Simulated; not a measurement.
**LiNH (quartet): wB97M-V, B2PLYP over vertical spin and charge gaps, def2-QZVPP**

How well do these functionals follow the top wave-function level for LiNH (quartet) over vertical spin and charge gaps?

Program: an electronic-structure code, Gaussian basis. Level of theory: def2-QZVPP, all electrons in the functionals, frozen cores in the correlation of double hybrids and RPA. These are calculated values, not measurements.

To be run: wB97M-V, B2PLYP, at charge 0, quartet; charge 0, doublet; charge 0, sextet; charge 1, triplet; charge 1, quintet.

**1. What is computed**

The geometry is a PBE0/def2-TZVP stationary point (not a proven minimum).

3 atoms, charge 0, spin multiplicity 4.

Atoms are counted from 1 here; the program's logs count them from 0.

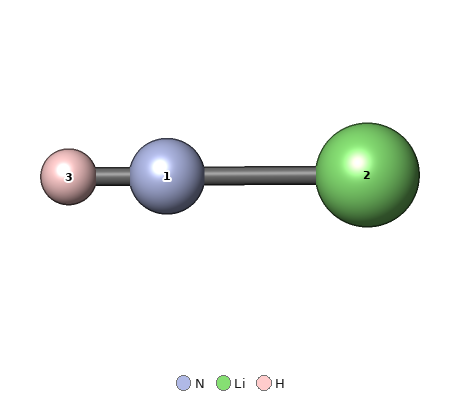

The geometry (nitrogen light blue, lithium green, hydrogen pink); atoms are numbered from 1 in the order of the file.

No dispersion term is added; wB97M-V holds VV10 nonlocal correlation.

The geometry shown and the zero of energy belong to the point charge 0, quartet. The yardstick, UCCSD(T), and other wave-function levels (R restricted, U unrestricted, valence and pair active spaces) come from earlier runs.

**2. wB97M-V, charge 0, quartet**

in.yaml reads:

```yaml
crystal:
  periodic: [false, false, false]
  atoms:
    - {symbol: N, position_ang: [0.000000, 0.000000, 0.358200]}
    - {symbol: Li, position_ang: [0.000000, 0.000000, -1.751700]}
    - {symbol: H, position_ang: [0.000000, 0.000000, 1.393500]}
basis:
  gaussian: {orbitals: "def2-QZVPP.json"}
magnetization: {spin_polarized: true, initial_magnetization: 3}
hamiltonian: {xc: {name: wB97M-V}}
output: {orbitals: {seedname: orbitals}}
```

On the command line:

```console
dft run in.yaml --threads 1 --pin off --events-out ev --progress --plain --max-ram 2393MiB
```

What it wrote:

```text
Functional definition: wB97M-V
  name "wB97M-V"
  cite "Mardirossian & Head-Gordon, J. Chem. Phys. 144, 214110 (2016) doi:10.1063/1.4952647"
  cite "Becke, J. Chem. Phys. 107, 8554 (1997) doi:10.1063/1.475007"
  cite "Vydrov & Van Voorhis, J. Chem. Phys. 133, 244103 (2010) doi:10.1063/1.3521275"
  # Of w^i u^j: cxij and so on, Table III.
  parameter omega = 0.3/bohr
  parameter cx = 0.15
  parameter cx01 = 1.007
  parameter cx10 = 0.259
  parameter css00 = 0.443
  parameter css04 = -1.437
  parameter css10 = -4.535
  parameter css20 = -3.390
  parameter css43 = 4.278
  parameter cos00 = 1.000
  parameter cos10 = 1.358
  parameter cos20 = 2.924
  parameter cos21 = -8.812
  parameter cos60 = -1.390
  parameter cos61 = 9.142
  parameter b = 6.0
  parameter c = 0.01
  gx(w, u) = 1 - cx + cx01*u + cx10*w
  gss(w, u) = css00 + css04*u^4 + css10*w + css20*w^2 + css43*w^4*u^3
  gos(w, u) = cos00 + cos10*w + (cos20 + cos21*u)*w^2 + (cos60 + cos61*u)*w^6
  exchange = spin_sum(e_x_unif_sr(omega)*gx(b97_w, b97_u_x)) + cx*exact_x_sr(omega) + exact_x_lr(omega)
  correlation = spin_sum(e_c_pw_mod_same_spin*gss(b97_w, b97_u_same))
      + integral(e_c_pw_mod_opposite_spin*gos(b97_w_opposite, b97_u_opposite)) + vv10(b, c)
404 factors; their error is unknown
165 factors; integrals over basis functions are off by at most 4.7e-5 eV
mean field evaluation 1: about -1705.6970 eV, gradient 1.1e1 eV
mean field evaluation 2: about -1706.1052 eV, gradient 6.5e0 eV
mean field evaluation 4: about -1706.2934 eV, gradient 2.8e-1 eV
mean field evaluation 8: about -1706.2845 eV, gradient 1.7e-1 eV
mean field evaluation 16: about -1706.2846 eV, gradient 4.5e-5 eV
mean field -1706.28460492 eV, -62.7048026696 hartree, gradient 4.5e-5 eV, S^2 3.755807; 0 other end points of the search recorded, 0 dependent functions left out
reference -1706.28464519 eV, -62.7048041496 hartree; 7, 4 occupied and 115, 118 virtual orbitals, 404 factors
Total energy: -1706.28464519 eV, -62.7048041496 hartree
```

It took 7 s on 1 thread of Arm Neoverse V1, shared host.

From the report: ⟨S²⟩ of the determinant 3.756 (pure quartet: 3.75).

**3. wB97M-V, charge 0, doublet**

in.yaml: that of step 2 with these lines changed.

```diff
@@ -8,3 +8,3 @@
   gaussian: {orbitals: "def2-QZVPP.json"}
-magnetization: {spin_polarized: true, initial_magnetization: 3}
+magnetization: {spin_polarized: true, initial_magnetization: 1}
 hamiltonian: {xc: {name: wB97M-V}}
```

The command is unchanged.

What it wrote:

```text
Functional definition: wB97M-V
  name "wB97M-V"
  cite "Mardirossian & Head-Gordon, J. Chem. Phys. 144, 214110 (2016) doi:10.1063/1.4952647"
  cite "Becke, J. Chem. Phys. 107, 8554 (1997) doi:10.1063/1.475007"
  cite "Vydrov & Van Voorhis, J. Chem. Phys. 133, 244103 (2010) doi:10.1063/1.3521275"
  # Of w^i u^j: cxij and so on, Table III.
  parameter omega = 0.3/bohr
  parameter cx = 0.15
  parameter cx01 = 1.007
  parameter cx10 = 0.259
  parameter css00 = 0.443
  parameter css04 = -1.437
  parameter css10 = -4.535
  parameter css20 = -3.390
  parameter css43 = 4.278
  parameter cos00 = 1.000
  parameter cos10 = 1.358
  parameter cos20 = 2.924
  parameter cos21 = -8.812
  parameter cos60 = -1.390
  parameter cos61 = 9.142
  parameter b = 6.0
  parameter c = 0.01
  gx(w, u) = 1 - cx + cx01*u + cx10*w
  gss(w, u) = css00 + css04*u^4 + css10*w + css20*w^2 + css43*w^4*u^3
  gos(w, u) = cos00 + cos10*w + (cos20 + cos21*u)*w^2 + (cos60 + cos61*u)*w^6
  exchange = spin_sum(e_x_unif_sr(omega)*gx(b97_w, b97_u_x)) + cx*exact_x_sr(omega) + exact_x_lr(omega)
  correlation = spin_sum(e_c_pw_mod_same_spin*gss(b97_w, b97_u_same))
      + integral(e_c_pw_mod_opposite_spin*gos(b97_w_opposite, b97_u_opposite)) + vv10(b, c)
404 factors; their error is unknown
165 factors; integrals over basis functions are off by at most 4.7e-5 eV
mean field evaluation 1: about -1703.8739 eV, gradient 3.1e1 eV
mean field evaluation 2: about -1700.5279 eV, gradient 4.0e1 eV
mean field evaluation 4: about -1708.2025 eV, gradient 3.6e-1 eV
mean field evaluation 8: about -1708.2045 eV, gradient 3.6e-2 eV
mean field evaluation 16: about -1708.1917 eV, gradient 2.2e-4 eV
mean field -1708.19165996 eV, -62.7748856496 hartree, gradient 2.6e-5 eV, S^2 0.757137; 0 other end points of the search recorded, 0 dependent functions left out
reference -1708.19172886 eV, -62.7748881818 hartree; 6, 5 occupied and 116, 117 virtual orbitals, 404 factors
Total energy: -1708.19172886 eV, -62.7748881818 hartree
```

Run time: 6.5 s. Hardware: 1 thread of Arm Neoverse V1, shared host.

From the report: ⟨S²⟩ of the determinant 0.757 (pure doublet: 0.75).

From charge 0, quartet: -1.907 eV.

**4. wB97M-V, charge 0, sextet**

in.yaml: that of step 3 with these lines changed.

```diff
@@ -8,3 +8,3 @@
   gaussian: {orbitals: "def2-QZVPP.json"}
-magnetization: {spin_polarized: true, initial_magnetization: 1}
+magnetization: {spin_polarized: true, initial_magnetization: 5}
 hamiltonian: {xc: {name: wB97M-V}}
```

Launched as before.

What it wrote:

```text
Functional definition: wB97M-V
  name "wB97M-V"
  cite "Mardirossian & Head-Gordon, J. Chem. Phys. 144, 214110 (2016) doi:10.1063/1.4952647"
  cite "Becke, J. Chem. Phys. 107, 8554 (1997) doi:10.1063/1.475007"
  cite "Vydrov & Van Voorhis, J. Chem. Phys. 133, 244103 (2010) doi:10.1063/1.3521275"
  # Of w^i u^j: cxij and so on, Table III.
  parameter omega = 0.3/bohr
  parameter cx = 0.15
  parameter cx01 = 1.007
  parameter cx10 = 0.259
  parameter css00 = 0.443
  parameter css04 = -1.437
  parameter css10 = -4.535
  parameter css20 = -3.390
  parameter css43 = 4.278
  parameter cos00 = 1.000
  parameter cos10 = 1.358
  parameter cos20 = 2.924
  parameter cos21 = -8.812
  parameter cos60 = -1.390
  parameter cos61 = 9.142
  parameter b = 6.0
  parameter c = 0.01
  gx(w, u) = 1 - cx + cx01*u + cx10*w
  gss(w, u) = css00 + css04*u^4 + css10*w + css20*w^2 + css43*w^4*u^3
  gos(w, u) = cos00 + cos10*w + (cos20 + cos21*u)*w^2 + (cos60 + cos61*u)*w^6
  exchange = spin_sum(e_x_unif_sr(omega)*gx(b97_w, b97_u_x)) + cx*exact_x_sr(omega) + exact_x_lr(omega)
  correlation = spin_sum(e_c_pw_mod_same_spin*gss(b97_w, b97_u_same))
      + integral(e_c_pw_mod_opposite_spin*gos(b97_w_opposite, b97_u_opposite)) + vv10(b, c)
404 factors; their error is unknown
165 factors; integrals over basis functions are off by at most 4.7e-5 eV
mean field evaluation 1: about -1695.7131 eV, gradient 7.6e0 eV
mean field evaluation 2: about -1696.0547 eV, gradient 2.0e0 eV
mean field evaluation 4: about -1696.0826 eV, gradient 1.5e-1 eV
mean field evaluation 8: about -1696.0721 eV, gradient 2.2e-2 eV
mean field evaluation 16: about -1696.0721 eV, gradient 9.1e-5 eV
mean field -1696.07207962 eV, -62.3294992871 hartree, gradient 2.7e-5 eV, S^2 8.751684; 1 other end points of the search recorded, 0 dependent functions left out
reference -1696.07211667 eV, -62.3295006485 hartree; 8, 3 occupied and 114, 119 virtual orbitals, 404 factors
Total energy: -1696.07211667 eV, -62.3295006485 hartree
```

It took 9 s on 1 thread of Arm Neoverse V1, shared host.

From the report: ⟨S²⟩ of the determinant 8.752 (pure sextet: 8.75).

From charge 0, quartet: +10.213 eV.

**5. wB97M-V, charge 1, triplet**

in.yaml: that of step 4 with these lines changed.

```diff
@@ -8,3 +8,4 @@
   gaussian: {orbitals: "def2-QZVPP.json"}
-magnetization: {spin_polarized: true, initial_magnetization: 5}
+total_charge: 1
+magnetization: {spin_polarized: true, initial_magnetization: 2}
 hamiltonian: {xc: {name: wB97M-V}}
```

Same command.

What it wrote:

```text
Functional definition: wB97M-V
  name "wB97M-V"
  cite "Mardirossian & Head-Gordon, J. Chem. Phys. 144, 214110 (2016) doi:10.1063/1.4952647"
  cite "Becke, J. Chem. Phys. 107, 8554 (1997) doi:10.1063/1.475007"
  cite "Vydrov & Van Voorhis, J. Chem. Phys. 133, 244103 (2010) doi:10.1063/1.3521275"
  # Of w^i u^j: cxij and so on, Table III.
  parameter omega = 0.3/bohr
  parameter cx = 0.15
  parameter cx01 = 1.007
  parameter cx10 = 0.259
  parameter css00 = 0.443
  parameter css04 = -1.437
  parameter css10 = -4.535
  parameter css20 = -3.390
  parameter css43 = 4.278
  parameter cos00 = 1.000
  parameter cos10 = 1.358
  parameter cos20 = 2.924
  parameter cos21 = -8.812
  parameter cos60 = -1.390
  parameter cos61 = 9.142
  parameter b = 6.0
  parameter c = 0.01
  gx(w, u) = 1 - cx + cx01*u + cx10*w
  gss(w, u) = css00 + css04*u^4 + css10*w + css20*w^2 + css43*w^4*u^3
  gos(w, u) = cos00 + cos10*w + (cos20 + cos21*u)*w^2 + (cos60 + cos61*u)*w^6
  exchange = spin_sum(e_x_unif_sr(omega)*gx(b97_w, b97_u_x)) + cx*exact_x_sr(omega) + exact_x_lr(omega)
  correlation = spin_sum(e_c_pw_mod_same_spin*gss(b97_w, b97_u_same))
      + integral(e_c_pw_mod_opposite_spin*gos(b97_w_opposite, b97_u_opposite)) + vv10(b, c)
404 factors; their error is unknown
165 factors; integrals over basis functions are off by at most 4.7e-5 eV
mean field evaluation 1: about -1697.4286 eV, gradient 3.4e1 eV
mean field evaluation 2: about -1700.1596 eV, gradient 2.1e1 eV
mean field evaluation 4: about -1701.8768 eV, gradient 1.8e-1 eV
mean field evaluation 8: about -1701.8640 eV, gradient 1.8e-2 eV
mean field -1701.86398725 eV, -62.5423479668 hartree, gradient 1.7e-5 eV, S^2 2.006619; 0 other end points of the search recorded, 0 dependent functions left out
reference -1701.86402195 eV, -62.5423492417 hartree; 6, 4 occupied and 116, 118 virtual orbitals, 404 factors
Total energy: -1701.86402195 eV, -62.5423492417 hartree
```

Run time: 5.5 s. Hardware: 1 thread of Arm Neoverse V1, shared host.

From the report: ⟨S²⟩ of the determinant 2.007 (pure triplet: 2.00).

From charge 0, quartet: +4.421 eV.

**6. wB97M-V, charge 1, quintet**

in.yaml: that of step 5 with these lines changed.

```diff
@@ -9,3 +9,3 @@
 total_charge: 1
-magnetization: {spin_polarized: true, initial_magnetization: 2}
+magnetization: {spin_polarized: true, initial_magnetization: 4}
 hamiltonian: {xc: {name: wB97M-V}}
```

The command is unchanged.

What it wrote:

```text
Functional definition: wB97M-V
  name "wB97M-V"
  cite "Mardirossian & Head-Gordon, J. Chem. Phys. 144, 214110 (2016) doi:10.1063/1.4952647"
  cite "Becke, J. Chem. Phys. 107, 8554 (1997) doi:10.1063/1.475007"
  cite "Vydrov & Van Voorhis, J. Chem. Phys. 133, 244103 (2010) doi:10.1063/1.3521275"
  # Of w^i u^j: cxij and so on, Table III.
  parameter omega = 0.3/bohr
  parameter cx = 0.15
  parameter cx01 = 1.007
  parameter cx10 = 0.259
  parameter css00 = 0.443
  parameter css04 = -1.437
  parameter css10 = -4.535
  parameter css20 = -3.390
  parameter css43 = 4.278
  parameter cos00 = 1.000
  parameter cos10 = 1.358
  parameter cos20 = 2.924
  parameter cos21 = -8.812
  parameter cos60 = -1.390
  parameter cos61 = 9.142
  parameter b = 6.0
  parameter c = 0.01
  gx(w, u) = 1 - cx + cx01*u + cx10*w
  gss(w, u) = css00 + css04*u^4 + css10*w + css20*w^2 + css43*w^4*u^3
  gos(w, u) = cos00 + cos10*w + (cos20 + cos21*u)*w^2 + (cos60 + cos61*u)*w^6
  exchange = spin_sum(e_x_unif_sr(omega)*gx(b97_w, b97_u_x)) + cx*exact_x_sr(omega) + exact_x_lr(omega)
  correlation = spin_sum(e_c_pw_mod_same_spin*gss(b97_w, b97_u_same))
      + integral(e_c_pw_mod_opposite_spin*gos(b97_w_opposite, b97_u_opposite)) + vv10(b, c)
404 factors; their error is unknown
165 factors; integrals over basis functions are off by at most 4.7e-5 eV
mean field evaluation 1: about -1688.9750 eV, gradient 2.3e1 eV
mean field evaluation 2: about -1690.8750 eV, gradient 1.1e1 eV
mean field evaluation 4: about -1691.3924 eV, gradient 6.9e-1 eV
mean field evaluation 8: about -1691.4115 eV, gradient 1.7e-1 eV
mean field evaluation 16: about -1691.4119 eV, gradient 8.6e-5 eV
mean field -1691.41192907 eV, -62.1582419133 hartree, gradient 8.6e-5 eV, S^2 6.001377; 0 other end points of the search recorded, 0 dependent functions left out
reference -1691.41197933 eV, -62.1582437603 hartree; 7, 3 occupied and 115, 119 virtual orbitals, 404 factors
Total energy: -1691.41197933 eV, -62.1582437603 hartree
```

Wall time 7.5 s (1 thread of Arm Neoverse V1, shared host).

From the report: ⟨S²⟩ of the determinant 6.001 (pure quintet: 6.00).

From charge 0, quartet: +14.873 eV.

(Continued in part 2 of 2.)
